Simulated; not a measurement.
## Glassy 69GeO2-31ZnO (mol %) (78 atoms): a reference run and its variants

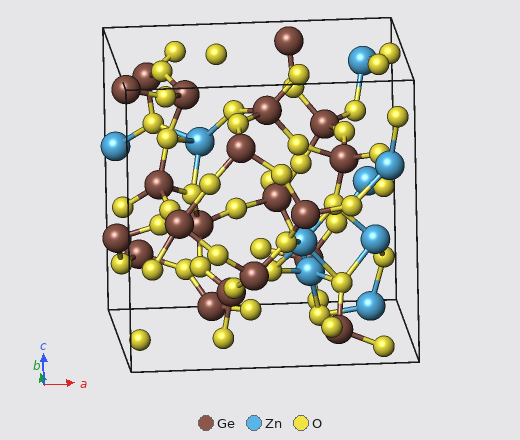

The cell (germanium brown, zinc blue, oxygen yellow). Bonds to atoms that aren't drawn are left out. Some periodic images of atoms are drawn too.

Density of this cell: 4.09 g/cm³. The cell holds 78 atoms: 20 Ge, 9 Zn and 49 O. Its edges and angles: a = 10.468 Å, b = 10.468 Å, c = 10.468 Å, α = 90.0°, β = 90.0°, γ = 90.0°. 78 atoms (20 Ge, 9 Zn, 49 O) placed at random at 3.98 g/cm³, melted at 4000 K for 10 ps at fixed volume with the Morse and Coulomb pair potential with partial charges (Pedone, Malavasi, Menziani, Cormack and Segre, J. Phys. Chem. B 110, 11780 (2006)). Quenched from 4000 K to 300 K at 20 K/ps and fixed volume, held 10 ps at zero pressure.

Geometry: as in the input.

Reference run: Kohn-Sham DFT, PBE, PAW (set soft_2), plane waves, cutoff 420 eV, Γ point, fixed occupations.

```
r.m.s. force component                           : 1.139 eV/Å
pressure                                         : 6.927 GPa
gap (highest filled to lowest empty level) : 1.406 eV
SCF cycles                                       : 10
time                                             : 18 s on 4 threads of Intel Xeon 6975P-C (Granite Rapids), shared host
```

Q: Estimate how much each variant changes the results, and its time and memory.
- functional HSE06
- functional r2SCAN (500 eV)
- functional LDA
- functional PBE0
- functional PBEsol
- functional B3LYP
- scf.convergence.dr2_threshold = 1e-11 and scf.occupations.method = "tetrahedron_uncorrected"

Differences are against the plane-wave reference (Kohn-Sham DFT, PBE, PAW (set soft_2), plane waves), whose r.m.s. force component is 1.14 eV/Å. Energies are set beside the reference only for runs with its functional, potentials and electron count. Times are for 4 threads of Intel Xeon 6975P-C (Granite Rapids), shared host. The reference's time includes grids, which some other runs skip.

```
                                                                                         run  Δ force, r.m.s. (meV/Å)  share of r.m.s. force (%)  Δ energy (meV/atom)  Δ pressure (GPa)  Δ gap (eV)  cycles     time  host memory (GiB)
                                                                                   reference                        -                          -                    -                 -           -      10     18 s                1.7
                                                                            functional HSE06                      207                       18.2                    -             -5.47        1.71      22  5.7 min                4.1
                                                                  functional r2SCAN (500 eV)                      152                       13.4                    -             -5.70       0.516      10     39 s                3.4
                                                                              functional LDA                      186                       16.3                    -             -8.59       -0.11      11     17 s                1.6
                                                                             functional PBE0                      206                       18.1                    -             -5.56        2.47      21  5.4 min                4.1
                                                                           functional PBEsol                     85.3                       7.49                    -             -4.19     -0.0494      11     18 s                1.7
                                                                            functional B3LYP                      157                       13.8                    -             -2.65        1.96      18  4.4 min                4.1
scf.convergence.dr2_threshold = 1e-11 and scf.occupations.method = "tetrahedron_uncorrected"                    0.009                     8.0e-4                    0                 0     -1.0e-4      15     22 s                1.7
```

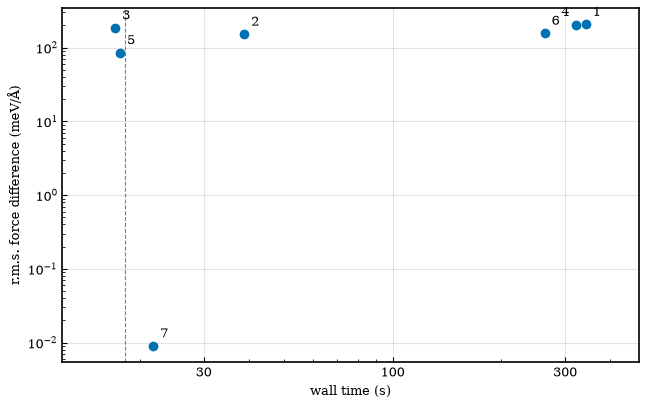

Force difference from the reference against wall time; the dashed line marks the reference's time. Points: 1 functional HSE06; 2 functional r2SCAN (500 eV); 3 functional LDA; 4 functional PBE0; 5 functional PBEsol; 6 functional B3LYP; 7 scf.convergence.dr2_threshold = 1e-11 and scf.occupations.method = "tetrahedron_uncorrected".

Among the changes of functional, dispersion, potentials or spin set against this reference, functional HSE06 moves the forces most, by 207 meV/Å r.m.s. (18 %). The setting scf.convergence.dr2_threshold = 1e-11 and scf.occupations.method = "tetrahedron_uncorrected" changes forces by 0.009 meV/Å r.m.s. The gap changes by +1.71 eV with HSE06. 

[Logs are printed without paths, hosts, clocks, repeated set-up lines and the standing remarks that a program may print on its own settings, such as how far it seeks lower states.]

[Hosts, paths, dates, database ids (printed as entryN), source tags and the programs' standing remarks are cut or masked in the printed files.]
